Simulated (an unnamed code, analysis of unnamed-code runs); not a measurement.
# Charge state +3 of Ga_i (6-fold void) in GaN (P6_3mc)

One charge state (+3) of a self-interstitial in GaN (P6_3mc), run in a cell of 72 host atoms with 1 Ga put in.

Main program and level: unnamed code; plane-wave PAW DFT, PBE; relaxation and single points of a defect supercell at fixed charge in a uniform background.

### Step 1. Starting point

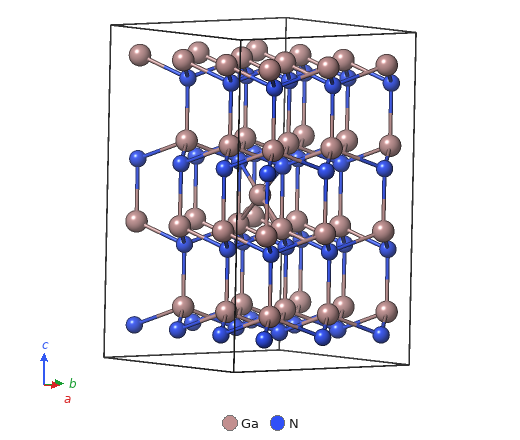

The cell as given, slightly off an axis (gallium pink, nitrogen blue). Some periodic images of atoms are drawn too.

The cell holds 73 atoms: 37 Ga and 36 N. Its edges and angles: a = 9.656 Å, b = 9.656 Å, c = 10.487 Å, α = 90.0°, β = 90.0°, γ = 120.0°. It derives from GaN (space group P6_3mc). Nearest the centre at fractional (0.721, 0.776, 0.344): Ga73 at 0.00 Å, N67 at 1.89 Å, Ga65 at 1.89 Å, N43 at 1.89 Å, Ga41 at 1.89 Å, Ga66 at 1.89 Å, N68 at 1.89 Å, N35 at 2.94 Å. The cell carries charge +3.

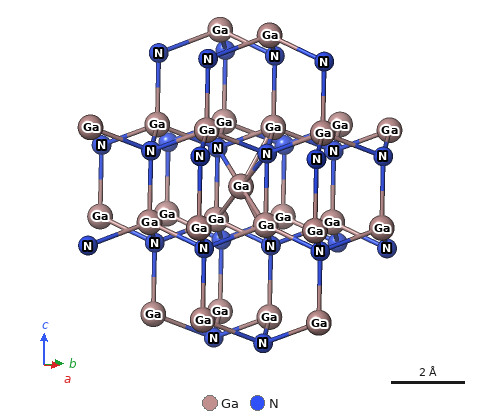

The atoms within 5 Å of the centre.

As a file:

```xyz
73
Lattice="9.6559 0.0000 0.0000 -4.8279 8.3622 0.0000 0.0000 0.0000 10.4871" Properties=species:S:1:pos:R:3 pbc="T T T"
Ga    1.6093    0.9291    2.6172
Ga    0.0000    1.8583    5.2390
N     1.6093    0.9291    4.5926
N     0.0000    1.8583    1.9709
Ga    1.6093    0.9291    7.8608
Ga    0.0000    1.8583   10.4825
N     1.6093    0.9291    9.8362
N     0.0000    1.8583    7.2144
Ga    0.0000    3.7165    2.6172
Ga   -1.6093    4.6457    5.2390
N     0.0000    3.7165    4.5926
N    -1.6093    4.6457    1.9709
Ga    0.0000    3.7165    7.8608
Ga   -1.6093    4.6457   10.4825
N     0.0000    3.7165    9.8362
N    -1.6093    4.6457    7.2144
Ga   -1.6093    6.5040    2.6172
Ga   -3.2186    7.4331    5.2390
N    -1.6093    6.5040    4.5926
N    -3.2186    7.4331    1.9709
Ga   -1.6093    6.5040    7.8608
Ga   -3.2186    7.4331   10.4825
N    -1.6093    6.5040    9.8362
N    -3.2186    7.4331    7.2144
Ga    4.8279    0.9291    2.6172
Ga    3.2186    1.8583    5.2390
N     4.8279    0.9291    4.5926
N     3.2186    1.8583    1.9709
Ga    4.8279    0.9291    7.8608
Ga    3.2186    1.8583   10.4825
N     4.8279    0.9291    9.8362
N     3.2186    1.8583    7.2144
Ga    3.2186    3.7165    2.6172
Ga    1.6093    4.6457    5.2390
N     3.2186    3.7165    4.5926
N     1.6093    4.6457    1.9709
Ga    3.2186    3.7165    7.8608
Ga    1.6093    4.6457   10.4825
N     3.2186    3.7165    9.8362
N     1.6093    4.6457    7.2144
Ga    1.6093    6.5040    2.6172
Ga    0.0000    7.4331    5.2390
N     1.6093    6.5040    4.5926
N     0.0000    7.4331    1.9709
Ga    1.6093    6.5040    7.8608
Ga    0.0000    7.4331   10.4825
N     1.6093    6.5040    9.8362
N     0.0000    7.4331    7.2144
Ga    8.0466    0.9291    2.6172
Ga    6.4372    1.8583    5.2390
N     8.0466    0.9291    4.5926
N     6.4372    1.8583    1.9709
Ga    8.0466    0.9291    7.8608
Ga    6.4372    1.8583   10.4825
N     8.0466    0.9291    9.8362
N     6.4372    1.8583    7.2144
Ga    6.4372    3.7165    2.6172
Ga    4.8279    4.6457    5.2390
N     6.4372    3.7165    4.5926
N     4.8279    4.6457    1.9709
Ga    6.4372    3.7165    7.8608
Ga    4.8279    4.6457   10.4825
N     6.4372    3.7165    9.8362
N     4.8279    4.6457    7.2144
Ga    4.8279    6.5040    2.6172
Ga    3.2186    7.4331    5.2390
N     4.8279    6.5040    4.5926
N     3.2186    7.4331    1.9709
Ga    4.8279    6.5040    7.8608
Ga    3.2186    7.4331   10.4825
N     4.8279    6.5040    9.8362
N     3.2186    7.4331    7.2144
Ga    3.2186    6.4850    3.6049
```

The host's dielectric constants go in as inputs: (5.83, 5.83, 6.02) for the electrons alone, (10.10, 10.10, 11.19) with the ions, computed on the host (DFPT, PBEsol, on the r2SCAN cell), and a cell off the functional's own equilibrium shifts the ionic part.

The cell's shortest repeat is 9.7 Å.

### Step 2. Relaxation, PBE

Random displacements of about 0.05 Å break the site symmetry at the start, so that the relaxation can reach a distorted minimum if there is one. Forces are taken at the zone centre alone. The cell holds 3 electrons fewer than the neutral one, with a uniform background that keeps it neutral on the whole.

Input file qp3.relax_smeared/input.yaml:

```yaml
crystal:
  lattice:
    - [9.65586404, 0.0, 0.0]
    - [-4.82793202, 8.36222355, 0.0]
    - [0.0, 0.0, 10.487068]
  atoms:
    - { symbol: Ga, position: [0.22222222, 0.11111111, 0.24956843] }
    - { symbol: Ga, position: [0.11111111, 0.22222222, 0.49956843] }
    - { symbol: "N", position: [0.22222222, 0.11111111, 0.43793157] }
    - { symbol: "N", position: [0.11111111, 0.22222222, 0.18793157] }
    - { symbol: Ga, position: [0.22222222, 0.11111111, 0.74956843] }
    - { symbol: Ga, position: [0.11111111, 0.22222222, 0.99956843] }
    - { symbol: "N", position: [0.22222222, 0.11111111, 0.93793157] }
    - { symbol: "N", position: [0.11111111, 0.22222222, 0.68793157] }
    - { symbol: Ga, position: [0.22222222, 0.44444444, 0.24956843] }
    - { symbol: Ga, position: [0.11111111, 0.55555556, 0.49956843] }
    - { symbol: "N", position: [0.22222222, 0.44444444, 0.43793157] }
    - { symbol: "N", position: [0.11111111, 0.55555556, 0.18793157] }
    - { symbol: Ga, position: [0.22222222, 0.44444444, 0.74956843] }
    - { symbol: Ga, position: [0.11111111, 0.55555556, 0.99956843] }
    - { symbol: "N", position: [0.22222222, 0.44444444, 0.93793157] }
    - { symbol: "N", position: [0.11111111, 0.55555556, 0.68793157] }
    - { symbol: Ga, position: [0.22222222, 0.77777778, 0.24956843] }
    - { symbol: Ga, position: [0.11111111, 0.88888889, 0.49956843] }
    - { symbol: "N", position: [0.22222222, 0.77777778, 0.43793157] }
    - { symbol: "N", position: [0.11111111, 0.88888889, 0.18793157] }
    - { symbol: Ga, position: [0.22222222, 0.77777778, 0.74956843] }
    - { symbol: Ga, position: [0.11111111, 0.88888889, 0.99956843] }
    - { symbol: "N", position: [0.22222222, 0.77777778, 0.93793157] }
    - { symbol: "N", position: [0.11111111, 0.88888889, 0.68793157] }
    - { symbol: Ga, position: [0.55555556, 0.11111111, 0.24956843] }
    - { symbol: Ga, position: [0.44444444, 0.22222222, 0.49956843] }
    - { symbol: "N", position: [0.55555556, 0.11111111, 0.43793157] }
    - { symbol: "N", position: [0.44444444, 0.22222222, 0.18793157] }
    - { symbol: Ga, position: [0.55555556, 0.11111111, 0.74956843] }
    - { symbol: Ga, position: [0.44444444, 0.22222222, 0.99956843] }
    - { symbol: "N", position: [0.55555556, 0.11111111, 0.93793157] }
    - { symbol: "N", position: [0.44444444, 0.22222222, 0.68793157] }
    - { symbol: Ga, position: [0.55555556, 0.44444444, 0.24956843] }
    - { symbol: Ga, position: [0.44444444, 0.55555556, 0.49956843] }
    - { symbol: "N", position: [0.55555556, 0.44444444, 0.43793157] }
    - { symbol: "N", position: [0.44444444, 0.55555556, 0.18793157] }
    - { symbol: Ga, position: [0.55555556, 0.44444444, 0.74956843] }
    - { symbol: Ga, position: [0.44444444, 0.55555556, 0.99956843] }
    - { symbol: "N", position: [0.55555556, 0.44444444, 0.93793157] }
    - { symbol: "N", position: [0.44444444, 0.55555556, 0.68793157] }
    - { symbol: Ga, position: [0.55555556, 0.77777778, 0.24956843] }
    - { symbol: Ga, position: [0.44444444, 0.88888889, 0.49956843] }
    - { symbol: "N", position: [0.55555556, 0.77777778, 0.43793157] }
    - { symbol: "N", position: [0.44444444, 0.88888889, 0.18793157] }
    - { symbol: Ga, position: [0.55555556, 0.77777778, 0.74956843] }
    - { symbol: Ga, position: [0.44444444, 0.88888889, 0.99956843] }
    - { symbol: "N", position: [0.55555556, 0.77777778, 0.93793157] }
    - { symbol: "N", position: [0.44444444, 0.88888889, 0.68793157] }
    - { symbol: Ga, position: [0.88888889, 0.11111111, 0.24956843] }
    - { symbol: Ga, position: [0.77777778, 0.22222222, 0.49956843] }
    - { symbol: "N", position: [0.88888889, 0.11111111, 0.43793157] }
    - { symbol: "N", position: [0.77777778, 0.22222222, 0.18793157] }
    - { symbol: Ga, position: [0.88888889, 0.11111111, 0.74956843] }
    - { symbol: Ga, position: [0.77777778, 0.22222222, 0.99956843] }
    - { symbol: "N", position: [0.88888889, 0.11111111, 0.93793157] }
    - { symbol: "N", position: [0.77777778, 0.22222222, 0.68793157] }
    - { symbol: Ga, position: [0.88888889, 0.44444444, 0.24956843] }
    - { symbol: Ga, position: [0.77777778, 0.55555556, 0.49956843] }
    - { symbol: "N", position: [0.88888889, 0.44444444, 0.43793157] }
    - { symbol: "N", position: [0.77777778, 0.55555556, 0.18793157] }
    - { symbol: Ga, position: [0.88888889, 0.44444444, 0.74956843] }
    - { symbol: Ga, position: [0.77777778, 0.55555556, 0.99956843] }
    - { symbol: "N", position: [0.88888889, 0.44444444, 0.93793157] }
    - { symbol: "N", position: [0.77777778, 0.55555556, 0.68793157] }
    - { symbol: Ga, position: [0.88888889, 0.77777778, 0.24956843] }
    - { symbol: Ga, position: [0.77777778, 0.88888889, 0.49956843] }
    - { symbol: "N", position: [0.88888889, 0.77777778, 0.43793157] }
    - { symbol: "N", position: [0.77777778, 0.88888889, 0.18793157] }
    - { symbol: Ga, position: [0.88888889, 0.77777778, 0.74956843] }
    - { symbol: Ga, position: [0.77777778, 0.88888889, 0.99956843] }
    - { symbol: "N", position: [0.88888889, 0.77777778, 0.93793157] }
    - { symbol: "N", position: [0.77777778, 0.88888889, 0.68793157] }
    - { symbol: Ga, position: [0.72109, 0.775513, 0.34375] }
  host:
    repeats: [3, 3, 2]
    atoms:
      - { symbol: Ga, position: [0.66666667, 0.33333333, 0.49913687] }
      - { symbol: Ga, position: [0.33333333, 0.66666667, 0.99913687] }
      - { symbol: "N", position: [0.66666667, 0.33333333, 0.87586313] }
      - { symbol: "N", position: [0.33333333, 0.66666667, 0.37586313] }
total_charge: 3
basis:
  ecutwfc: 420
  xc_grid: 2
hamiltonian:
  xc: pbe
  pseudopotentials: { kind: paw, paw: { folder: soft_1 } }
kpoints:
  mp_grid: { grid: [1, 1, 1] }
scf:
  occupations: { method: fermi_dirac, width: 0.01 }
  max_iter: 60
output:
  forces: true
  charged_corrections:
    epsilon: [5.83, 5.83, 6.02]
    static_epsilon: [10.1, 10.1, 11.19]
    defect_position: [0.72109, 0.775513, 0.34375]
relax:
  f_tol: 0.01
  max_steps: 80
  random_displacement: { amplitude: 0.05, seed: 1896 }
checkpoint:
  write: "../qp3.relax_smeared.run"
  compress: false
  write_wavefunctions: true
  write_every: 100000
```

The run is started by

```
dft run input.yaml --threads 4 --pin off --max-ram 11304MiB --backend cpu --events-out ev --progress --plain --runs-dir out
```

Numbers of over 12 decimals in the logs are rounded to 6 here.

The log of the run:

```text
[... repeated set-up lines and file paths are left out, and long positions are rounded to six places ...]
Engine: dft, aarch64-unknown-linux-gnu
Pseudopotentials: kind: paw
Pseudopotential: Ga, paw, valence charge 13, recommended cutoff 420 eV (normal), soft_1/Ga.paw
Pseudopotential: N, paw, valence charge 5, recommended cutoff 420 eV (normal), soft_1/N.paw
Functional definition: PBE
  parameter kappa = 0.804
  parameter beta = 0.066725
  exchange = pbe_x(kappa = kappa, mu = beta*pi^2/3)
  correlation = pbe_c(beta = beta)
Crystal: 73 atoms, lattice volume = 846.773 Å³
Basis set: ecut = 420 eV, 16529 PW (Γ), exchange–correlation on 144×144×144 points (8 copies of the dense FFT grid, shifted against one another)
Bands: 402, of which v1, the nominal top of the filled ones, is band 329 counted from 1 (328 counted from 0)
Symmetry: 1 space group operations
k-points: 1
Non-local potential: Ga, projectors of the file, l = 0: 2, l = 1: 2, l = 2: 3, l = 3: 1
Non-local potential: N, projectors of the file, l = 0: 2, l = 1: 2, l = 2: 1
PAW form: soft (Blöchl's): semilocal exchange-correlation on the pseudo side does not see the compensation charge
PAW one-centre angular grid: Ga, 590 points (default); XC on 64 Gauss nodes
PAW one-centre angular grid: N, 110 points (default); XC on 64 Gauss nodes
Initial density: superposition of atomic densities (chi_scale 0.1, normalization cell, long waves kept (reshape's long-wave potential 0.21 eV rms))
Initial wavefunctions: pseudopotential atomic-orbital guess
Functional: x = pbe(κ = 0.804, μ = 0.219515), c = pbe(β = 0.066725)
SCF iter   1: F=—  HF=-153870.541676 eV  |F-HF|=—  |Δ(HF+E_count)|=         —  Δρ=1.24e-1  dr2=1.03e2  ethr=3.10e-3  ⟨swp⟩=5.0  Hψ=1371  notcnv=0
preconditioner: auto → Resta (q_TF=auto, 2.616 Å⁻¹)  ε∞=4.7  [insulator: Δε(μ)=1.009 eV  Ē_g=17.008 eV  σ=0.010 eV  W_gap=1.00  n_scr=242 (ndim 8)  ℏωp=32.7 eV  f_vac=0.000  D(μ)=0.00/eV (n_scr^D=0)  ε∞_Penn≈4.7]
SCF iter   2: F=—  HF=-153846.027526 eV  |F-HF|=—  |Δ(HF+E_count)|=    2.45e1  Δρ=5.67e-2  dr2=2.18e1  ethr=3.10e-3  ⟨swp⟩=2.0  Hψ=776  notcnv=0  defer=68
SCF iter   3: F=—  HF=-153839.906574 eV  |F-HF|=—  |Δ(HF+E_count)|=    6.12e0  Δρ=1.43e-2  dr2=1.32e0  ethr=3.10e-3  ⟨swp⟩=2.0  Hψ=472  notcnv=0  defer=68
SCF iter   4: F=—  HF=-153839.635174 eV  |F-HF|=—  |Δ(HF+E_count)|=   2.71e-1  Δρ=5.94e-3  dr2=2.24e-1  ethr=2.01e-4  ⟨swp⟩=2.0  Hψ=797  notcnv=0  defer=68
SCF iter   5: F=—  HF=-153839.633965 eV  |F-HF|=—  |Δ(HF+E_count)|=   1.21e-3  Δρ=2.28e-3  dr2=3.81e-2  ethr=3.41e-5  ⟨swp⟩=2.0  Hψ=668  notcnv=0  defer=68
SCF iter   6: F=—  HF=-153839.667716 eV  |F-HF|=—  |Δ(HF+E_count)|=   3.38e-2  Δρ=3.48e-4  dr2=9.20e-4  ethr=5.80e-6  ⟨swp⟩=2.0  Hψ=666  notcnv=0  defer=68
SCF iter   7: F=—  HF=-153839.669493 eV  |F-HF|=—  |Δ(HF+E_count)|=   1.78e-3  Δρ=2.12e-4  dr2=2.50e-4  ethr=1.40e-7  ⟨swp⟩=2.0  Hψ=668  notcnv=0  defer=68
SCF iter   8: F=—  HF=-153839.669484 eV  |F-HF|=—  |Δ(HF+E_count)|=   8.90e-6  Δρ=7.01e-5  dr2=4.14e-5  ethr=3.79e-8  ⟨swp⟩=2.0  Hψ=661  notcnv=0  defer=68
SCF iter   9: F=—  HF=-153839.669533 eV  |F-HF|=—  |Δ(HF+E_count)|=   4.84e-5  Δρ=1.87e-5  dr2=2.60e-6  ethr=6.29e-9  ⟨swp⟩=2.0  Hψ=662  notcnv=0  defer=68
SCF iter  10: F=-153839.669536 eV  HF=-153839.669537 eV  |F-HF|=3.69e-7  |Δ(HF+E_count)|=   4.08e-6  Δρ=7.35e-6  dr2=3.29e-7  ethr=3.80e-10  ⟨swp⟩=5.0  Hψ=1288  notcnv=0
SCF 1 converged in 10 iterations: F = -153839.669536 eV  dr2 = 3.29e-7
  greatest PAW one-centre occupation: 0.997 electrons in one spin orbital (limit 2), on the Ga atom at site 72 (counted from 0), in its partial waves of l = 2
relax step   1: F+E_penalty+E_count = -153839.66953622 eV  Δ(F+E_penalty+E_count) = +0.000e0 eV  max|allowed force component| = 1.319e1 eV/Å  Δτ_max = 0.0000 Å  (10 SCF iters, dr2 threshold 2.50e-6 eV, accepted)
[... the SCF cycles and remarks between the steps are left out from here to the last step ...]
relax step   2: F+E_penalty+E_count = -153846.66802306 eV  Δ(F+E_penalty+E_count) = -6.998e0 eV  max|allowed force component| = 4.339e0 eV/Å  Δτ_max = 0.1980 Å  (7 SCF iters, dr2 threshold 1.00e-4 eV, accepted)
relax step   3: F+E_penalty+E_count = -153849.01318306 eV  Δ(F+E_penalty+E_count) = -2.345e0 eV  max|allowed force component| = 1.426e0 eV/Å  Δτ_max = 0.1662 Å  (7 SCF iters, dr2 threshold 1.00e-4 eV, accepted)
relax step   4: F+E_penalty+E_count = -153849.45794196 eV  Δ(F+E_penalty+E_count) = -4.448e-1 eV  max|allowed force component| = 1.026e0 eV/Å  Δτ_max = 0.2000 Å  (6 SCF iters, dr2 threshold 1.00e-4 eV, accepted)
relax step   5: F+E_penalty+E_count = -153849.72940129 eV  Δ(F+E_penalty+E_count) = -2.715e-1 eV  max|allowed force component| = 6.622e-1 eV/Å  Δτ_max = 0.2000 Å  (6 SCF iters, dr2 threshold 1.00e-4 eV, accepted)
relax step   6: F+E_penalty+E_count = -153849.91239730 eV  Δ(F+E_penalty+E_count) = -1.830e-1 eV  max|allowed force component| = 1.584e-1 eV/Å  Δτ_max = 0.2000 Å  (6 SCF iters, dr2 threshold 1.00e-4 eV, accepted)
relax step   7: F+E_penalty+E_count = -153849.96030762 eV  Δ(F+E_penalty+E_count) = -4.791e-2 eV  max|allowed force component| = 4.632e-2 eV/Å  Δτ_max = 0.1352 Å  (8 SCF iters, dr2 threshold 1.57e-6 eV, accepted)
relax step   8: F+E_penalty+E_count = -153849.96093360 eV  Δ(F+E_penalty+E_count) = -6.260e-4 eV  max|allowed force component| = 1.056e-2 eV/Å  Δτ_max = 0.0098 Å  (6 SCF iters, dr2 threshold 1.34e-7 eV, accepted)
SCF iter   1: F=—  HF=-153849.960670 eV  |F-HF|=—  |Δ(HF+E_count)|=         —  Δρ=1.24e-4  dr2=5.35e-5  ethr=8.07e-8  ⟨swp⟩=4.0  Hψ=990  notcnv=0  defer=66
SCF iter   2: F=—  HF=-153849.960960 eV  |F-HF|=—  |Δ(HF+E_count)|=   2.90e-4  Δρ=6.16e-5  dr2=1.27e-5  ethr=8.13e-9  ⟨swp⟩=2.0  Hψ=512  notcnv=0  defer=66
SCF iter   3: F=—  HF=-153849.960958 eV  |F-HF|=—  |Δ(HF+E_count)|=   1.50e-6  Δρ=1.52e-5  dr2=2.13e-6  ethr=1.93e-9  ⟨swp⟩=2.0  Hψ=664  notcnv=0  defer=66
SCF iter   4: F=—  HF=-153849.960958 eV  |F-HF|=—  |Δ(HF+E_count)|=   2.17e-7  Δρ=4.75e-6  dr2=1.77e-7  ethr=3.24e-10  ⟨swp⟩=2.0  Hψ=665  notcnv=0  defer=66
SCF iter   5: F=-153849.960958 eV  HF=-153849.960958 eV  |F-HF|=3.64e-8  |Δ(HF+E_count)|=   2.95e-8  Δρ=2.29e-6  dr2=4.65e-8  ethr=1.52e-11  ⟨swp⟩=4.0  Hψ=1066  notcnv=0
SCF 9 converged in 5 iterations: F = -153849.960958 eV  dr2 = 4.65e-8
relax step   9: F+E_penalty+E_count = -153849.96095821 eV  Δ(F+E_penalty+E_count) = -2.460e-5 eV  max|allowed force component| = 1.210e-3 eV/Å  Δτ_max = 0.0013 Å  (5 SCF iters, accepted)
NSCF: frozen V_eff on 1 k-points
the band table was solved once a step of the walk had ended and its energy, with any forces and stress, was formed, with the checks that follow a solve (1416 applications of the Hamiltonian). They found nothing against the state; [...]
SCF converged after 5 iterations
Free energy (F): -153849.960958 eV
Harris-Foulkes:  -153849.960958 eV  (|F-HF|=3.64e-8)
Internal energy: -153849.960958 eV  (E = F + TS)
E sigma→0 (E₀):  -153849.960958 eV
Fermi energy:    10.268568 eV
--- Per-component energies (eV) ---
  E_band       = -312.889171
  E_kinetic    = 8734.937432
  E_local      = -52819.756718  (includes V_loc(G=0)·N_el)
  E_nonlocal   = -2058.070724
  E_hartree    = 33343.821435
  E_xc         = -4426.079882
  E_vxc        = -4717.487071  (∫ρ·V_xc dr)
  E_paw        = -78494.663421  (= ΣΔE_a)
  E_vpaw       = -16140.185526  (= ΣTr[D̂ρ^β])
  E_aug_tail   = 0.027309  (compensation charges beyond the density's cutoff)
  E_ewald      = -58130.176390
  E_smearing   = -0.000000  (= −TS)
  E_closure    = -0.000000  (closes the sum)
  E_deformation_potential = 53.559680  (in the stress; not in F)
  Σ components = -153849.960958   (vs F -153849.960958, Δ=0.00e0)
--- Forces (eV/Å), atoms counted from 1 ---
  atom   1  Ga     0.00006375     0.00017799    -0.00015610
  atom   2  Ga     0.00002870    -0.00005479    -0.00060249
  [... 30 atoms left out ...]
  atom  33  Ga     0.00001237    -0.00005208     0.00024300
  [... 1 atom left out ...]
  atom  35  N     -0.00000860    -0.00111458     0.00093776
  [... 5 atoms left out ...]
  atom  41  Ga    -0.00027968     0.00017590     0.00021057
  [... 1 atom left out ...]
  atom  43  N     -0.00120812     0.00066664     0.00091024
  [... 16 atoms left out ...]
  atom  60  N      0.00012352     0.00000632     0.00052856
  [... 4 atoms left out ...]
  atom  65  Ga     0.00022956     0.00011686     0.00019138
  atom  66  Ga    -0.00000362    -0.00040741    -0.00064945
  atom  67  N      0.00121032     0.00069595     0.00084314
  atom  68  N      0.00003090     0.00016140     0.00042355
  [... 4 atoms left out ...]
  atom  73  Ga     0.00007203    -0.00019956     0.00064222
  max |Σ_I F_I| component: 5.47e-5 eV/Å
--- Charged-cell corrections in eV (Makov–Payne, q = +3.000 e, ε = [10.100, 10.100, 11.190]) ---
  F (periodic)     = -153849.960958  (uncorrected; the corrections below are reported, never added to it)
  E_corr1          = +1.867840  (monopole, q²α_M/2ε̄L, of the cell on which ε is isotropic)
  F Makov-Payne    = -153848.093118  (F + E_corr1; no measured alignment; for a localised charge, not one spread in a band: unchecked)
  no potential alignment in this run, which stands beside a crystal: run the host's input off dft write-host-input, and read the two finished runs by dft place-levels (neither reads a slab, a wire or a sheet, whose cell leaves a vacuum)
--- Band table (eV) ---
  k-point 0: bands = ["-6.5685", "-6.4020", "-6.4019", "-6.0918", [... 394 left out ...] "18.0030", "18.2762", "18.2763", "18.3558"]
--- Relaxed structure (9 steps of the walk, 9 accepted, 0 SCFs on fresh bases) ---
  F+E_penalty+E_count = -153849.96095821 eV   max|allowed force component| = 1.210e-3 eV/Å
  atoms:
    - { symbol: Ga, position: [0.221828, 0.113444, 0.248965] }
    - { symbol: Ga, position: [0.111199, 0.224077, 0.501667] }
    [... 30 atoms left out ...]
    - { symbol: Ga, position: [0.547243, 0.428560, 0.228884] }
    [... 1 atom left out ...]
    - { symbol: N, position: [0.560516, 0.455109, 0.436416] }
    [... 5 atoms left out ...]
    - { symbol: Ga, position: [0.547242, 0.788033, 0.228879] }
    [... 1 atom left out ...]
    - { symbol: N, position: [0.560515, 0.774760, 0.436418] }
    [... 16 atoms left out ...]
    - { symbol: N, position: [0.777004, 0.558269, 0.188652] }
    [... 4 atoms left out ...]
    - { symbol: Ga, position: [0.906712, 0.788031, 0.228880] }
    - { symbol: Ga, position: [0.788087, 0.910251, 0.515135] }
    - { symbol: N, position: [0.880165, 0.774759, 0.436417] }
    - { symbol: N, position: [0.777004, 0.888085, 0.188653] }
    [... 4 atoms left out ...]
    - { symbol: Ga, position: [0.667065, 0.668212, 0.364566] }
```

The job ended after 92 s (4 threads of Arm Neoverse V1, shared host; peak memory 1.4 GiB).

(Continued in part 2 of 2.)

[Logs are printed without paths, hosts, clocks, repeated set-up lines and the standing remarks that a program may print on its own settings, such as how far it seeks lower states.]

[Hosts, paths, dates, database ids (printed as entryN), source tags and the programs' standing remarks are cut or masked in the printed files.]

[A defect's name tells the site on which it was built; relaxed atoms can leave that site.]

[For some hosts the program warned that the k-mesh of the response run may be too coarse for force constants and the static dielectric constant; such warnings are not shown here.]
